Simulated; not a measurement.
# Geometry relaxation of CH5NOSi

CH5NOSi, computed with RKS PBE0-D4/def2-TZVP.

Figures and captions count atoms from 1; the log counts them from 0 in places.

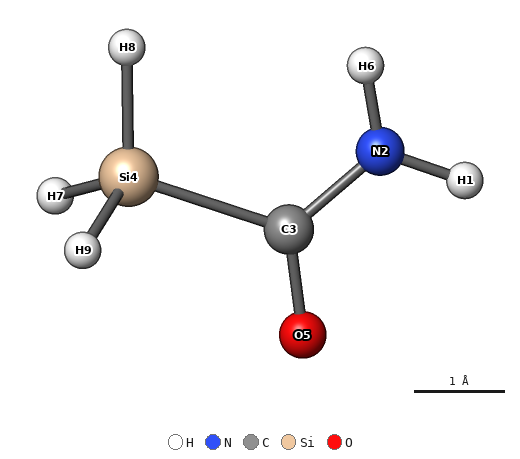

Fig. 1: The structure as given in the input (ball-and-stick view, seen at a tilt; atoms are numbered from 1 in the order of the input).

## Input file
```yaml
crystal:
  periodic: [false, false, false]
  atoms:
    - {symbol: H, position_ang: [-0.854617, 1.482492, -0.226992]}
    - {symbol: N, position_ang: [-0.702133, 0.715510, 0.425743]}
    - {symbol: C, position_ang: [0.106914, -0.291258, 0.059057]}
    - {symbol: Si, position_ang: [0.409813, -1.748949, 1.271010]}
    - {symbol: O, position_ang: [0.674164, -0.329458, -1.030302]}
    - {symbol: H, position_ang: [-1.159993, 0.708730, 1.318532]}
    - {symbol: H, position_ang: [-0.038405, -2.992925, 0.603215]}
    - {symbol: H, position_ang: [-0.344656, -1.555365, 2.540726]}
    - {symbol: H, position_ang: [1.863222, -1.803516, 1.553416]}
basis:
  gaussian: {orbitals: def2-TZVP}
hamiltonian: {xc: pbe0, dispersion: d4}
relax: {f_tol: 0.005, max_steps: 200}
```

Hardware: 8 threads of Intel Xeon, 63 GiB of memory available, shared host.

Command:
```bash
dft run in.yaml --threads 8 --pin off --events-out ev --progress --plain --max-ram 19148MiB
```

## Log
```
Functional definition: PBE0
  name "PBE0"
  cite "Adamo & Barone, J. Chem. Phys. 110, 6158 (1999) doi:10.1063/1.478522"
  cite "Perdew, Burke & Ernzerhof, Phys. Rev. Lett. 77, 3865 (1996) doi:10.1103/PhysRevLett.77.3865"
  parent pbe
  parameter a = 0.25
  parameter kappa = 0.804
  parameter beta = 0.06672455060314922
  exchange = (1 - a)*pbe_x(kappa = kappa, mu = beta*pi^2/3) + a*exact_x
  correlation = pbe_c(beta = beta)
974 factors; their error is unknown
mean field evaluation 1: about -12520.6047 eV, gradient 5.8e1 eV
mean field evaluation 2: about -12510.4649 eV, gradient 9.1e1 eV
mean field evaluation 4: about -12526.5831 eV, gradient 6.1e0 eV
mean field evaluation 8: about -12526.6557 eV, gradient 1.4e-1 eV
mean field evaluation 16: about -12526.7013 eV, gradient 6.2e-5 eV
mean field -12526.70132241 eV, -460.3477826955 hartree, gradient 6.2e-5 eV, S^2 0.000000; 0 other end points of the search recorded, 0 dependent functions left out
the calculation of the forces begins
reference -12526.70135223 eV, -460.3477837915 hartree; 20, 20 occupied and 140, 140 virtual orbitals, 974 factors
relax step   1: F+E_penalty+E_count = -12526.83336210 eV  Δ(F+E_penalty+E_count) = +0.000e0 eV  max|allowed force component| = 8.716e-1 eV/Å  Δτ_max = 0.0000 Å  (28 SCF iters, accepted)
these checks for a lower state are left out or cut short: starts, cluster_reference, orbital_swaps, neighbouring_geometries, increment
974 factors; their error is unknown
mean field -12526.71076574 eV, -460.3481297315 hartree, gradient 2.0e-5 eV, S^2 0.000000; 0 other end points of the search recorded, 0 dependent functions left out
the calculation of the forces begins
reference -12526.71079557 eV, -460.3481308277 hartree; 20, 20 occupied and 140, 140 virtual orbitals, 974 factors
relax step   2: F+E_penalty+E_count = -12526.84277082 eV  Δ(F+E_penalty+E_count) = -9.409e-3 eV  max|allowed force component| = 3.294e-1 eV/Å  Δτ_max = 0.0139 Å  (33 SCF iters, accepted)
these checks for a lower state are left out or cut short: starts, cluster_reference, orbital_swaps, neighbouring_geometries, increment
974 factors; their error is unknown
mean field -12526.71256974 eV, -460.3481960271 hartree, gradient 1.8e-5 eV, S^2 0.000000; 0 other end points of the search recorded, 0 dependent functions left out
the calculation of the forces begins
reference -12526.71259957 eV, -460.3481971234 hartree; 20, 20 occupied and 140, 140 virtual orbitals, 974 factors
relax step   3: F+E_penalty+E_count = -12526.84452487 eV  Δ(F+E_penalty+E_count) = -1.754e-3 eV  max|allowed force component| = 5.436e-2 eV/Å  Δτ_max = 0.0082 Å  (32 SCF iters, accepted)
these checks for a lower state are left out or cut short: starts, cluster_reference, orbital_swaps, neighbouring_geometries, increment
974 factors; their error is unknown
mean field evaluation 32: about -12526.6638 eV, gradient 4.9e-1 eV
mean field -12526.71261676 eV, -460.3481977553 hartree, gradient 1.7e-5 eV, S^2 0.000000; 0 other end points of the search recorded, 0 dependent functions left out
the calculation of the forces begins
reference -12526.71264659 eV, -460.3481988515 hartree; 20, 20 occupied and 140, 140 virtual orbitals, 974 factors
relax step   4: F+E_penalty+E_count = -12526.84458035 eV  Δ(F+E_penalty+E_count) = -5.548e-5 eV  max|allowed force component| = 3.832e-2 eV/Å  Δτ_max = 0.0049 Å  (33 SCF iters, accepted)
these checks for a lower state are left out or cut short: starts, cluster_reference, orbital_swaps, neighbouring_geometries, increment
974 factors; their error is unknown
mean field -12526.71281541 eV, -460.3482050555 hartree, gradient 1.7e-5 eV, S^2 0.000000; 0 other end points of the search recorded, 0 dependent functions left out
the calculation of the forces begins
reference -12526.71284523 eV, -460.3482061514 hartree; 20, 20 occupied and 140, 140 virtual orbitals, 974 factors
relax step   5: F+E_penalty+E_count = -12526.84477122 eV  Δ(F+E_penalty+E_count) = -1.909e-4 eV  max|allowed force component| = 7.101e-3 eV/Å  Δτ_max = 0.0070 Å  (33 SCF iters, accepted)
these checks for a lower state are left out or cut short: starts, cluster_reference, orbital_swaps, neighbouring_geometries, increment
974 factors; their error is unknown
mean field -12526.71283858 eV, -460.3482059070 hartree, gradient 1.7e-5 eV, S^2 0.000000; 0 other end points of the search recorded, 0 dependent functions left out
the calculation of the forces begins
reference -12526.71286839 eV, -460.3482070024 hartree; 20, 20 occupied and 140, 140 virtual orbitals, 974 factors
relax step   6: F+E_penalty+E_count = -12526.84480164 eV  Δ(F+E_penalty+E_count) = -3.042e-5 eV  max|allowed force component| = 3.997e-3 eV/Å  Δτ_max = 0.0038 Å  (33 SCF iters, accepted)
974 factors; their error is unknown
mean field evaluation 64: about -12526.7127 eV, gradient 2.9e-1 eV
```

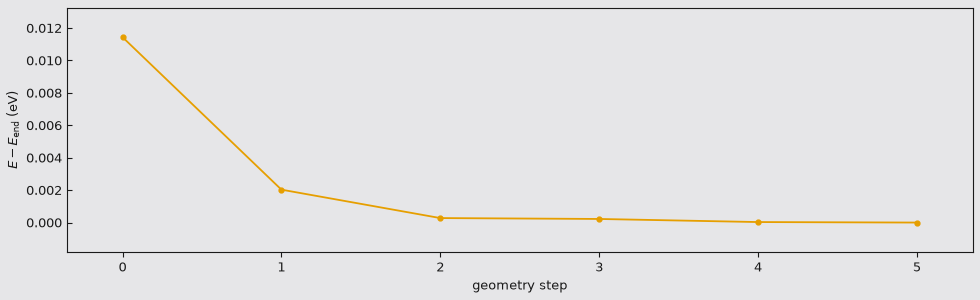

Fig. 2: Progress of the relaxation, step by step (the first geometry is step 0 here and step 1 in the log).

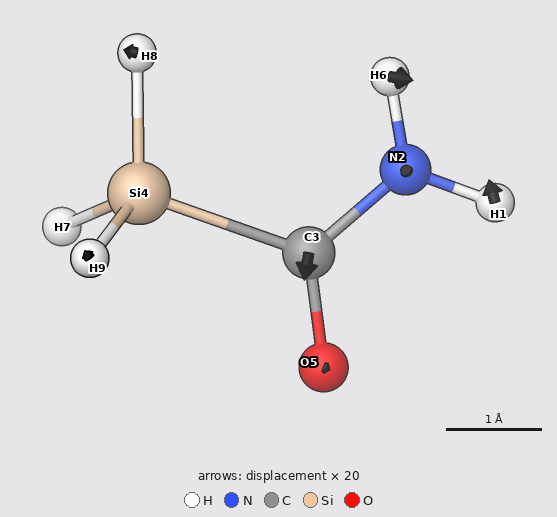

Fig. 3: The starting structure with the displacements as black arrows, magnified 20 times (ball-and-stick view, seen at a tilt). The two geometries are laid on each other by the best rigid fit. After 5 geometry steps the energy has fallen by 0.011 eV. The largest force component goes from 0.87 to 0.004 eV/Å. C3 moves most after the best rigid fit: 0.015 Å. Largest moves by element: C 0.015 Å, H 0.014 Å, N 0.005 Å, O 0.004 Å, Si 0.001 Å. Distances before and after: C3–O5 1.229 → 1.216 Å, N2–C3 1.343 → 1.354 Å, H1–N2 1.019 → 1.009 Å. (Atoms are counted from 1 in the order of the input.)

```
mean field -12526.71283858 eV, -460.3482059070 hartree, gradient 7.6e-5 eV, S^2 0.000000; 1 other end points of the search recorded, 0 dependent functions left out
the calculation of the forces begins
reference -12526.71286839 eV, -460.3482070024 hartree; 20, 20 occupied and 140, 140 virtual orbitals, 974 factors
Total energy: -12526.84483144 eV, -460.3530565551 hartree
Atom 0 at    -0.862672     1.479898    -0.217045 Å, force     0.000494    -0.000278    -0.000068 eV/Å
Atom 1 at    -0.704267     0.715046     0.421197 Å, force     0.001222     0.001027    -0.003997 eV/Å
Atom 2 at     0.115040    -0.295782     0.046969 Å, force    -0.000436    -0.000505     0.002019 eV/Å
Atom 3 at     0.409621    -1.748674     1.271592 Å, force     0.001466    -0.001746    -0.000206 eV/Å
Atom 4 at     0.674566    -0.325932    -1.032195 Å, force    -0.000583     0.001644    -0.001421 eV/Å
Atom 5 at    -1.157256     0.722565     1.316562 Å, force    -0.001849     0.000151     0.002923 eV/Å
Atom 6 at    -0.038150    -2.993979     0.605241 Å, force     0.000424     0.000215     0.001225 eV/Å
Atom 7 at    -0.344744    -1.562545     2.543769 Å, force     0.000197     0.000268    -0.000894 eV/Å
Atom 8 at     1.862171    -1.805336     1.558315 Å, force    -0.000933    -0.000776     0.000419 eV/Å
Dipole moment:    -0.434150     0.257590     0.545245 e Å
```

## Trajectory as extended XYZ (Å, eV, eV/Å), 6 frames, from step=1 to step=6
```
9
Properties=species:S:1:pos:R:3:forces:R:3 step=1 energy=-12526.83336
H    -0.8546    1.4825   -0.2270    0.0117  -0.2957   0.3312
N    -0.7021    0.7155    0.4257   -0.1980   0.4731  -0.1894
C     0.1069   -0.2913    0.0591    0.6332  -0.3539  -0.8716
Si    0.4098   -1.7489    1.2710   -0.0017   0.0332  -0.0121
O     0.6742   -0.3295   -1.0303   -0.3766   0.0573   0.7104
H    -1.1600    0.7087    1.3185   -0.0520   0.1108  -0.0137
H    -0.0384   -2.9929    0.6032   -0.0067   0.0019   0.0042
H    -0.3447   -1.5554    2.5407   -0.0030  -0.0281   0.0351
H     1.8632   -1.8035    1.5534   -0.0069   0.0014   0.0059
9
Properties=species:S:1:pos:R:3:forces:R:3 step=2 energy=-12526.84277
H    -0.8569    1.4795   -0.2250   -0.0158  -0.0581   0.1046
N    -0.7026    0.7183    0.4223   -0.0924   0.1465  -0.0171
C     0.1089   -0.2931    0.0538    0.2839  -0.1574  -0.3294
Si    0.4095   -1.7477    1.2707   -0.0132  -0.0117   0.0325
O     0.6741   -0.3288   -1.0275   -0.1352   0.0189   0.2313
H    -1.1601    0.7186    1.3154   -0.0301   0.0639  -0.0151
H    -0.0397   -2.9916    0.6036    0.0021  -0.0026  -0.0056
H    -0.3412   -1.5677    2.5461   -0.0017  -0.0003   0.0038
H     1.8623   -1.8023    1.5549    0.0024   0.0007  -0.0049
9
Properties=species:S:1:pos:R:3:forces:R:3 step=3 energy=-12526.84453
H    -0.8628    1.4779   -0.2236   -0.0143   0.0265   0.0000
N    -0.7036    0.7196    0.4214    0.0391  -0.0544   0.0109
C     0.1160   -0.2934    0.0527   -0.0476  -0.0148  -0.0181
Si    0.4092   -1.7490    1.2724    0.0081   0.0044   0.0242
O     0.6735   -0.3307   -1.0272    0.0191   0.0200  -0.0124
H    -1.1599    0.7268    1.3151   -0.0076   0.0214  -0.0025
H    -0.0380   -2.9919    0.6014   -0.0027   0.0026  -0.0008
H    -0.3426   -1.5698    2.5477    0.0035   0.0000  -0.0075
H     1.8625   -1.8043    1.5546    0.0023  -0.0057   0.0062
9
Properties=species:S:1:pos:R:3:forces:R:3 step=4 energy=-12526.84458
H    -0.8649    1.4760   -0.2237   -0.0067   0.0383  -0.0153
N    -0.6995    0.7213    0.4233    0.0077  -0.0380   0.0238
C     0.1152   -0.2941    0.0523   -0.0198  -0.0163  -0.0083
Si    0.4092   -1.7490    1.2726    0.0217  -0.0040   0.0077
O     0.6717   -0.3317   -1.0281    0.0125   0.0135  -0.0199
H    -1.1593    0.7287    1.3153   -0.0022   0.0067  -0.0018
H    -0.0367   -2.9918    0.6004   -0.0011   0.0018   0.0011
H    -0.3441   -1.5706    2.5458   -0.0045   0.0024   0.0090
H     1.8627   -1.8035    1.5565   -0.0077  -0.0044   0.0038
9
Properties=species:S:1:pos:R:3:forces:R:3 step=5 energy=-12526.84477
H    -0.8620    1.4802   -0.2189    0.0018  -0.0009  -0.0013
N    -0.7040    0.7167    0.4211    0.0003  -0.0046   0.0037
C     0.1139   -0.2960    0.0490    0.0014   0.0014  -0.0048
Si    0.4099   -1.7493    1.2720   -0.0055   0.0058   0.0019
O     0.6735   -0.3289   -1.0301    0.0005   0.0057  -0.0071
H    -1.1582    0.7259    1.3158   -0.0007  -0.0001   0.0017
H    -0.0371   -2.9932    0.6032    0.0001  -0.0050   0.0000
H    -0.3440   -1.5662    2.5446   -0.0017  -0.0002   0.0045
H     1.8624   -1.8040    1.5577    0.0039  -0.0021   0.0014
9
Properties=species:S:1:pos:R:3:forces:R:3 step=6 energy=-12526.84480
H    -0.8627    1.4799   -0.2170    0.0005  -0.0003  -0.0001
N    -0.7043    0.7150    0.4212    0.0012   0.0010  -0.0040
C     0.1150   -0.2958    0.0470   -0.0004  -0.0005   0.0020
Si    0.4096   -1.7487    1.2716    0.0015  -0.0017  -0.0002
O     0.6746   -0.3259   -1.0322   -0.0006   0.0016  -0.0014
H    -1.1573    0.7226    1.3166   -0.0018   0.0002   0.0029
H    -0.0382   -2.9940    0.6052    0.0004   0.0002   0.0012
H    -0.3447   -1.5625    2.5438    0.0002   0.0003  -0.0009
H     1.8622   -1.8053    1.5583   -0.0009  -0.0008   0.0004
```

## Results in brief

- outcome: converged
- total energy: −12526.8448 eV
- mean-field energy: −12526.7129 eV
- dispersion energy: −0.1320 eV
- SCF solution under orbital rotations: stable
- largest force (length of the vector) at the end: 0.004 eV/Å
- dipole moment: 3.57 D
- wall time: 3.7 s (CPU time 23 s)
- peak memory: 0.59 GiB
